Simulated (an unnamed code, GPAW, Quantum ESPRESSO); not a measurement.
**Simulated XPS, UPS and emission spectra of NaH**

Aim: the valence spectrum of NaH from He I to hard X-rays, and which orbitals make each feature.

Main program and level: unnamed code, Quantum ESPRESSO 7.5 and GPAW 26.7.0; DFT, LDA, plane-wave PAW, default files, scalar-relativistic, in the first sound run; inputs show where later runs differ.

## (1) The structure

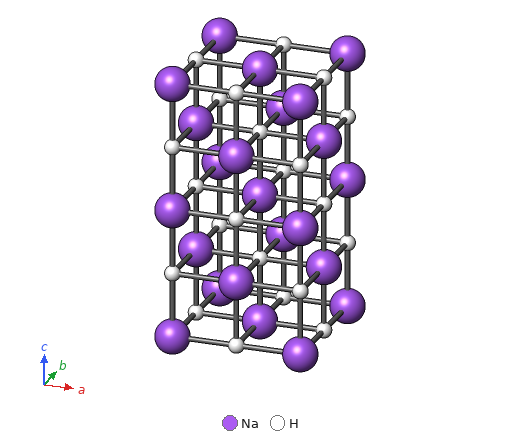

The cell as given, from a free direction (sodium purple, hydrogen white). 1×1×2 cells are drawn. This picture shows the conventional cell, with its axes. Some periodic images of atoms are drawn too.

## (2) Self-consistent run, DOS and bands

The base run gives the projected DOS, from which the spectra are built. The DOS is taken on a denser mesh than the density.

File input.yaml:

```yaml
crystal:
  lattice:
    - [0.0, 2.44, 2.44]
    - [2.44, 0.0, 2.44]
    - [2.44, 2.44, 0.0]
  atoms:
    - { symbol: Na, position: [0.0, 0.0, 0.0] }
    - { symbol: H, position: [0.5, 0.5, 0.5] }
kpoints:
  mp_grid: { grid: [14, 14, 14] }
  band_path:
    path:
      - [[0.0, 0.0, 0.0], [0.5, 0.0, 0.5], [0.625, 0.25, 0.625]]
      - [[0.375, 0.375, 0.75], [0.0, 0.0, 0.0], [0.5, 0.5, 0.5], [0.5, 0.25, 0.75], [0.5, 0.0, 0.5]]
    npoints: 15
scf:
  occupations: { method: fermi_dirac, width: 0.05 }
  n_extra_bands: 8
hamiltonian:
  xc: lda
  pseudopotentials: { kind: paw }
output:
  forces: true
  stress: true
  dos:
    projected: true
    de: 0.05
    e_range: [-30, 12]
    nscf_kmesh: { grid: [24, 24, 24] }
  fatbands: true
```

Run with:

```
> dft run input.yaml --threads 4 --pin off --max-ram 12288MiB --backend cpu --events-out ev --progress --plain --runs-dir out
```

Numbers of over 12 decimals in the logs are rounded to 6 here.

Output:

```text
scf.n_extra_bands = 8 over 5 filled bands (N_el = 10.0): the run solves 13 bands
Engine: dft, x86_64-unknown-linux-gnu
Pseudopotentials: kind: paw
Pseudopotential: Na, paw, valence charge 9, recommended cutoff 420 eV (normal), Na.paw
Pseudopotential: H, paw, valence charge 1, recommended cutoff 420 eV (normal), H.paw
Functional definition: SPW92
  exchange = slater_x
  correlation = pw_c
Crystal: 2 atoms, lattice volume = 29.054 Å³
Basis set: ecut = 420 eV, 537 PW (Γ)
Bands: 13, of which v1, the nominal top of the filled ones, is band 5 counted from 1 (4 counted from 0)
Symmetry: 48 space group operations
Space group: Fm-3m (ITA 225), of the structure as read, at distance tolerance 3.1e-5 Å
k-points: 104 of 2744
Non-local potential: Na, projectors of the file, l = 0: 3, l = 1: 2, l = 2: 1
Non-local potential: H, projectors of the file, l = 0: 2, l = 1: 1
PAW form: soft (Blöchl's): semilocal exchange-correlation on the pseudo side does not see the compensation charge
PAW frozen core: Na, regenerated for the run's functional, and the local potential with it (the file was generated under x = pbe(κ = 0.804, μ = 0.219515), c = pbe(β = 0.066725))
PAW one-centre angular grid: Na, 110 points (default); XC on 64 Gauss nodes
PAW one-centre angular grid: H, 110 points (default); XC on 64 Gauss nodes
Initial density: superposition of atomic densities (neutral atoms: chi_scale 0, normalization atom), corrected by the library's trained network
Initial wavefunctions: pseudopotential atomic-orbital guess
Functional: x = slater, c = lda
SCF iter   1: F=—  HF=-1482.672055 eV  |F-HF|=—  |Δ(HF+E_count)|=         —  Δρ=1.17e-2  dr2=3.15e-2  ethr=1.77e-3  ⟨swp⟩=5.1  Hψ=7589  notcnv=0  defer=120
preconditioner: auto → none  [insulator: Δε(μ)=3.198 eV  Ē_g=15.282 eV  σ=0.050 eV  W_gap=1.00  n_scr=8 (ndim 8)  ℏωp=9.7 eV  f_vac=0.000  D(μ)=0.00/eV (n_scr^D=0)  ε∞_Penn≈1.4]
SCF iter   2: F=—  HF=-1482.658436 eV  |F-HF|=—  |Δ(HF+E_count)|=   1.36e-2  Δρ=2.82e-3  dr2=2.09e-3  ethr=3.15e-4  ⟨swp⟩=2.0  Hψ=2510  notcnv=0  defer=261
SCF iter   3: F=—  HF=-1482.657635 eV  |F-HF|=—  |Δ(HF+E_count)|=   8.01e-4  Δρ=1.30e-4  dr2=2.62e-6  ethr=2.09e-5  ⟨swp⟩=1.9  Hψ=1149  notcnv=0  defer=270
SCF iter   4: F=—  HF=-1482.657637 eV  |F-HF|=—  |Δ(HF+E_count)|=   1.88e-6  Δρ=5.00e-5  dr2=2.18e-7  ethr=2.62e-8  ⟨swp⟩=2.3  Hψ=1573  notcnv=0  defer=270
iter 5 did not close the SCF: its close was put off for the readings that it lacked (scf_convergence_deferred on its scf_iter line)
SCF iter   5: F=-1482.657637 eV  HF=-1482.657637 eV  |F-HF|=5.98e-9  |Δ(HF+E_count)|=   4.20e-7  Δρ=7.10e-6  dr2=8.91e-9  ethr=2.18e-9  ⟨swp⟩=2.0  Hψ=1160  notcnv=0  defer=270
SCF iter   6: F=-1482.657637 eV  HF=-1482.657637 eV  |F-HF|=7.28e-12  |Δ(HF+E_count)|=   3.58e-9  Δρ=9.10e-7  dr2=5.05e-11  ethr=8.91e-11  ⟨swp⟩=5.6  Hψ=5533  notcnv=0
SCF 1 converged in 6 iterations: F = -1482.657637 eV  dr2 = 5.05e-11
  greatest PAW one-centre occupation: 0.999 electrons in one spin orbital (limit 2), on the Na atom at site 0 (counted from 0), in its partial waves of l = 0
NSCF: frozen V_eff on 92 k-points
NSCF: frozen V_eff on 413 k-points
SCF converged after 6 iterations
Free energy (F): -1482.657637 eV
Harris-Foulkes:  -1482.657637 eV  (|F-HF|=7.28e-12)
Internal energy: -1482.657637 eV  (E = F + TS)
E sigma→0 (E₀):  -1482.657637 eV
Fermi energy:    2.300347 eV
--- Per-component energies (eV) ---
  E_band       = -229.918482
  E_kinetic    = 133.092496
  E_local      = -1337.629388  (includes V_loc(G=0)·N_el)
  E_nonlocal   = 117.883742
  E_hartree    = 479.085823
  E_xc         = -46.610206
  E_vxc        = -60.685211  (∫ρ·V_xc dr)
  E_paw        = -245.000639  (= ΣΔE_a)
  E_vpaw       = -40.750690  (= ΣTr[D̂ρ^β])
  E_aug_tail   = -0.001129  (compensation charges beyond the density's cutoff)
  E_ewald      = -583.619228
  E_core_change = 0.140890  (= ΣΔE_core)
  E_smearing   = -0.000000  (= −TS)
  E_closure    = -0.000000  (closes the sum)
  Σ components = -1482.657637   (vs F -1482.657637, Δ=0.00e0)
--- Forces (eV/Å), atoms counted from 1 ---
  atom   1  Na    -0.00000000     0.00000000     0.00000000
  atom   2  H      0.00000000    -0.00000000     0.00000000
  max |Σ_I F_I| component: 1.26e-30 eV/Å
--- Stress (GPa, compression-positive) ---
       -2.611590      -0.000000       0.000000
       -0.000000      -2.611590      -0.000000
        0.000000      -0.000000      -2.611590
  P = ⅓ Tr σ = -2.6116 GPa (-26.116 kbar)
--- Band table (eV; the first three rows and the last of 104) ---
  k-point 0: bands = [... 1 lower, -21.6840, -21.6840, -21.6840, -3.1283, 10.6992, 15.5479, 15.5479, 15.5479, ... 4 higher]
  k-point 1: bands = [... 1 lower, -21.6884, -21.6845, -21.6845, -3.0408, 10.4101, 14.1149, 15.1794, 15.1794, ... 4 higher]
  k-point 2: bands = [... 1 lower, -21.7008, -21.6860, -21.6860, -2.7820, 9.5253, 12.7502, 14.6581, 14.6581, ... 4 higher]
  k-point 103: bands = [... 1 lower, -21.7438, -21.7329, -21.7158, 0.5595, 5.8212, 6.6109, 8.4595, 15.9653, ... 4 higher]
```

The job ended after 2.7 s (4 threads of Intel Xeon Platinum 8488C (Sapphire Rapids), shared host; peak memory 0.38 GiB).

Numbers from this step:

```
free energy                                    : -1482.6576 eV
Fermi energy                                   : 2.300 eV
symmetry operations                            : 48
pressure                                       : -2.612 GPa
gap on the k-mesh                              : 3.374 eV
zero of energy                                 : valence-band maximum
share of occupied states in no projected shell : 0.0036 of the occupied states in the window
gap on the path                                : 3.365 eV
least direct gap on the path                   : 4.266 eV
valence top on path                            : 0.0097 eV
```

Electronic bands along the path, in eV, zero at the valence-band maximum; v1 is the highest filled band, c1 the lowest empty one:

```
    point     v1     c1     c2
        Γ  -3.69  10.14  14.99
        X  -0.17   4.26   9.58
        U  -0.11   4.94   5.92
jump to K  -0.11   4.94   5.92
        Γ  -3.69  10.14  14.99
        L  -0.89   3.37  10.39
        W   0.01   5.63   5.63
        X  -0.17   4.26   9.58
```

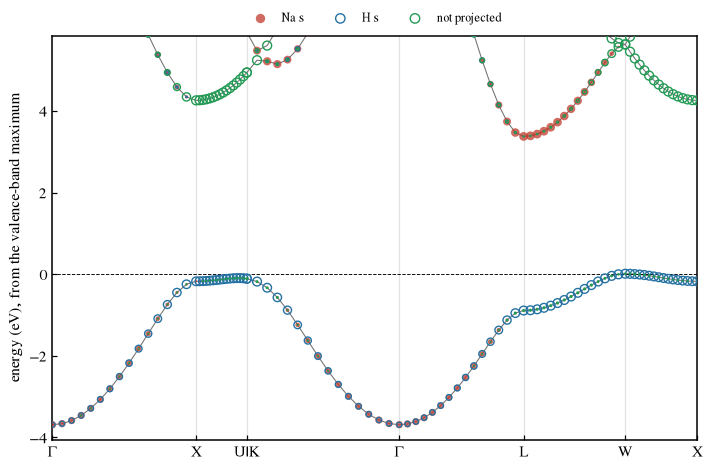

Electronic bands along the path; dots are coloured as in the legend, and their area grows with the weight.

The DOS has structure finer than the step of the table below, so its rows give means over 2.5 eV, whole bins alone (the curve runs from -23.8 to 13.7 eV). Peaks (eV: height): total -22.23: 36.3; H 1s -0.13: 1.42; Na 3s -1.73: 0.167, 5.07: 0.726; Na 3p* 4.77: 0.583, 13.37: 1.11; Na 2p -22.23: 36.3.

* holds the states left over by the projection beside any projected weight of its own. Table of DOS by E, zero at the valence-band maximum; means over each step; values in states/eV/cell:

```
E (eV)   total     H 1s    Na 3s   Na 3p*  Na 2p
 -22.5    2.40  0.00214  0.00171        0   2.40
 -20.0       0        0        0        0      0
 -17.5       0        0        0        0      0
 -15.0       0        0        0        0      0
 -12.5       0        0        0        0      0
 -10.0       0        0        0        0      0
  -7.5       0        0        0        0      0
  -5.0       0        0        0        0      0
  -2.5   0.297    0.164    0.130  0.00256      0
   0.0   0.503    0.445   0.0452   0.0123      0
   2.5  0.0220   5.5e-4   0.0202  0.00123      0
   5.0   0.703   0.0723    0.371    0.260      0
   7.5   0.611   0.0619   0.0972    0.452      0
  10.0   0.686   0.0229   0.0703    0.593      0
```

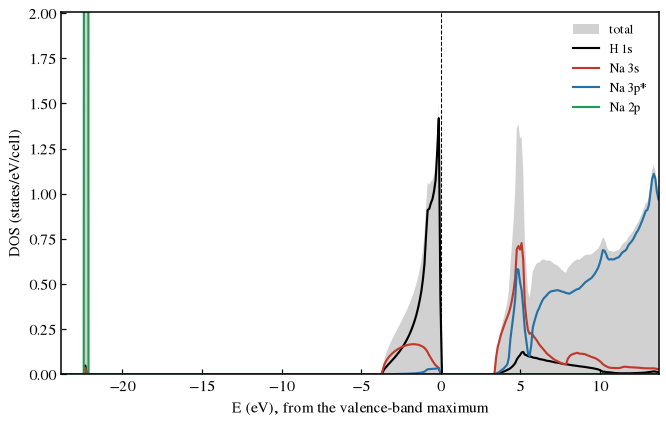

DOS against E. The peaks of deep states run off the scale.

Simulated valence spectra by photon energy, shown to 13 eV, since a deeper line would dwarf them at some energies; the 100 % can be that line's tail at the edge; this run's widths, added to any smearing of the DOS itself: Gaussian 0.1 eV, Lorentzian 0.2 eV plus 0.08 an eV of depth. Table of intensity by binding energy, zero at the valence-band maximum; values in % of the maximum within 13 eV:

```
binding energy (eV)  21.2 eV  40.8 eV  1486.7 eV  2984.3 eV  8047.8 eV
                  0     50.6     51.2       33.2       25.7       19.8
                  2     23.6     26.4       96.9       97.3       97.4
                  4     1.65     3.81       26.7       19.8       14.1
                  6    0.343     2.91       24.5       14.9       7.07
                  8    0.160     3.49       30.9       18.4       8.13
                 10   0.0938     4.58       41.3       24.5       10.6
                 12        -     6.45       58.6       34.6       14.9
```

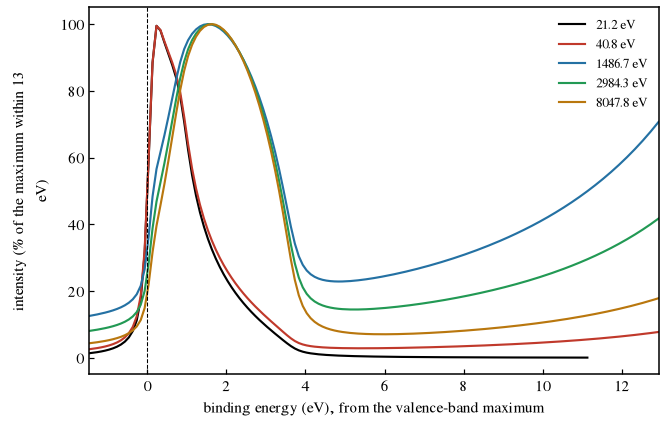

Intensity, plotted against binding energy.

Maxima picked by a test of local sharpness, so broad peaks and shoulders can be missing; peaks within 0.45 eV of a curve's cut are left out. Valence peaks, by row:

```
photon energy (eV)  binding energy (eV)  height (% of the maximum within 13 eV)  main shell  its share (%)
              21.2               0.2558                                     100        H 1s          99.65
              40.8                22.26                                   690.3       Na 2p          99.97
              40.8               0.2558                                     100        H 1s          97.44
              1487                22.26                                    6325       Na 2p          99.99
              1487                1.556                                     100       Na 3s          79.16
              2984                22.26                                    3730       Na 2p          99.98
              2984                1.606                                     100       Na 3s          87.65
              8048                22.26                                    1590       Na 2p          99.94
              8048                1.606                                     100       Na 3s          94.17
```

Window up to 13.7 eV. Shell moments, by row:

```
element  shell  occupied states an atom  centre of occupied part (eV)  rms width of occupied part (eV)  centre up to the window's top (eV)  rms width up to the window's top (eV)
     Na     3s                   0.4429                        -2.107                            2.172                               4.369                                  4.241
     Na     2p                     5.99                        -22.28                          0.02444                              -22.28                                0.02444
     Na    3p*                  0.03727                       -0.7827                           0.6203                               9.877                                  2.838
      H     1s                    1.529                        -1.019                            1.476                              0.7084                                   3.69
```

Recipe: projected DOS times atomic cross section and asymmetry factor (unpolarised light, 45° from the beam), occupied states only, Fermi edge at 77 K, a Lorentzian width of 0.2 eV growing by 0.08 eV per eV of binding energy, and a resolution of 0.1 eV. Curves are cut 10 eV under the photon energy, above any shell that the free atom's threshold puts out of reach, or at the lower edge of the window: 11.2 eV at 21.2 eV, 23.9 eV at 40.8 eV, 23.9 eV at 1486.7 eV, 23.9 eV at 2984.3 eV and 23.9 eV at 8047.8 eV. A star in tables and legends marks shells that hold the states left over by the projection (0.4 % of the filled ones), a stand-in for orbitals that the files don't project on. Matrix elements of the solid and inelastic losses aren't modelled, nor non-dipole terms, which matter above 3 keV.

How the area divides among the shells (%):

```
shell  21.2 eV  40.8 eV  1486.7 eV  2984.3 eV  8047.8 eV
Na 3s      1.5      0.3        1.2        2.3        5.6
Na 2p      0.0     92.5       98.6       97.5       94.2
 H 1s     98.5      7.1        0.2        0.2        0.2
```

Cross sections used, in Mb an electron:

```
shell  21.2 eV  40.8 eV  1486.7 eV  2984.3 eV  8047.8 eV
Na 3s    0.098    0.046     8.5e-5     1.4e-5     8.8e-7
Na 2p        -     0.74     4.4e-4     3.8e-5     9.0e-7
 H 1s      1.9     0.29     3.0e-6     2.9e-7     9.6e-9
```

At this level the gap is 3.36 eV on the path.

## (3) With PBEsol

This step: DFT, PBEsol, plane-wave PAW, default files, scalar-relativistic (unnamed code).

The run is repeated with PBEsol on the same cell, to see how much the levels hang on the functional.

Changes to input.yaml since step 2:

```diff
@@ -19,3 +19,3 @@
 hamiltonian:
-  xc: lda
+  xc: pbesol
   pseudopotentials: { kind: paw }
```

Output:

```text
[...]
Crystal: 2 atoms, lattice volume = 29.054 Å³
Basis set: ecut = 420 eV, 537 PW (Γ), exchange–correlation on 48×48×48 points (8 copies of the dense FFT grid, shifted against one another)
Bands: 13, of which v1, the nominal top of the filled ones, is band 5 counted from 1 (4 counted from 0)
Symmetry: 48 space group operations
[...]
k-points: 104 of 2744
[...]
SCF iter   1: F=—  HF=-1491.908704 eV  |F-HF|=—  |Δ(HF+E_count)|=         —  Δρ=6.34e-3  dr2=1.01e-2  ethr=1.77e-3  ⟨swp⟩=5.2  Hψ=7581  notcnv=0  defer=130
[...]
SCF iter   6: F=-1491.904607 eV  HF=-1491.904607 eV  |F-HF|=1.14e-11  |Δ(HF+E_count)|=   3.04e-9  Δρ=3.48e-7  dr2=8.06e-12  ethr=9.00e-11  ⟨swp⟩=5.6  Hψ=5465  notcnv=0
SCF 1 converged in 6 iterations: F = -1491.904607 eV  dr2 = 8.06e-12
[...]
NSCF: frozen V_eff on 92 k-points
[...]
SCF converged after 6 iterations
Free energy (F): -1491.904607 eV
[...]
Internal energy: -1491.904607 eV  (E = F + TS)
E sigma→0 (E₀):  -1491.904607 eV
Fermi energy:    2.509158 eV
[...]
--- Stress (GPa, compression-positive) ---
       -1.185861      -0.000000       0.000000
        0.000000      -1.185861      -0.000000
        0.000000       0.000000      -1.185861
  P = ⅓ Tr σ = -1.1859 GPa (-11.859 kbar)
--- Band table (eV; the first three rows and the last of 104) ---
  k-point 0: bands = [... 1 lower, -21.3595, -21.3595, -21.3595, -2.9311, 10.8628, 15.8587, 15.8587, 15.8587, ... 4 higher]
  k-point 1: bands = [... 1 lower, -21.3639, -21.3600, -21.3600, -2.8443, 10.5800, 14.3886, 15.4838, 15.4838, ... 4 higher]
  k-point 2: bands = [... 1 lower, -21.3761, -21.3615, -21.3615, -2.5878, 9.7180, 12.9916, 14.9553, 14.9553, ... 4 higher]
  k-point 103: bands = [... 1 lower, -21.4186, -21.4078, -21.3909, 0.6887, 6.0617, 6.8533, 8.8261, 16.3080, ... 4 higher]
```

It took 1.4 s on 4 threads; peak memory 0.38 GiB; 4.6 s of CPU time.

This step gave:

| Item | Value |
| --- | --- |
| free energy | -1491.9046 eV |
| Fermi energy | 2.509 eV |
| pressure | -1.186 GPa |
| gap on the k-mesh | 3.532 eV |
| share of occupied states in no projected shell | 0.0033 of the occupied states in the window |
| gap on the path | 3.522 eV |
| least direct gap on the path | 4.405 eV |
| valence top on path | 0.0092 eV |

Electronic bands along the path, in eV, zero at the valence-band maximum; v1 is the highest filled band, c1 the lowest empty one:

```
    point     v1     c1     c2
        Γ  -3.62  10.17  15.17
        X  -0.17   4.37   9.67
        U  -0.11   5.05   6.08
jump to K  -0.11   5.05   6.08
        Γ  -3.62  10.17  15.17
        L  -0.87   3.53  10.44
        W   0.01   5.74   5.74
        X  -0.17   4.37   9.67
```

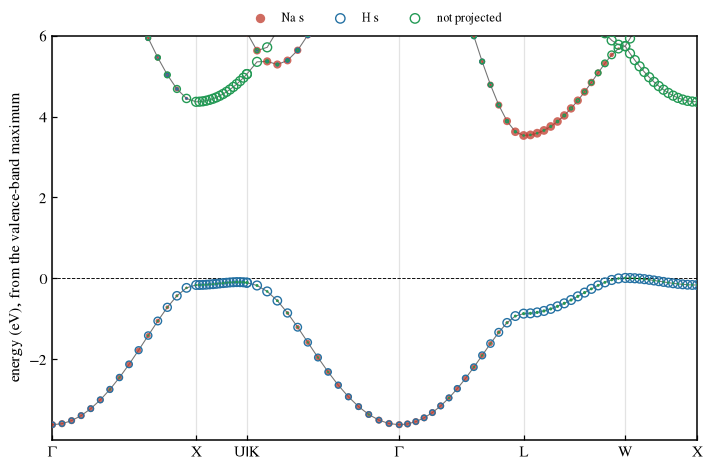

Electronic bands along the path; dots are coloured as in the legend, and their area grows with the weight.

The two runs compared:

```
                         quantity  this run  base run  difference
             gap on the path (eV)    3.5224    3.3646       0.158
least direct gap on the path (eV)    4.4048    4.2656       0.139
           gap on the k-mesh (eV)    3.5316    3.3743       0.157
```

The two runs differ clearly in the gap on the path: 3.52 eV against 3.36 eV.

At this level the gap is 3.52 eV on the path.

(Part 1 of 8 ends here.)

[Logs are printed without paths, hosts, clocks, repeated set-up lines and the standing remarks that a program may print on its own settings, such as how far it seeks lower states.]

[Hosts, paths, dates, database ids (printed as entryN), source tags and the programs' standing remarks are cut or masked in the printed files.]

[Maps of the electrostatic potential energy from the unnamed code leave out the sawtooth potential of an applied field or a dipole correction, so their vacuum need not be flat; work functions include it.]

[Peak lists hold at most the 14 tallest peaks of each spectrum; further lines can be left out.]
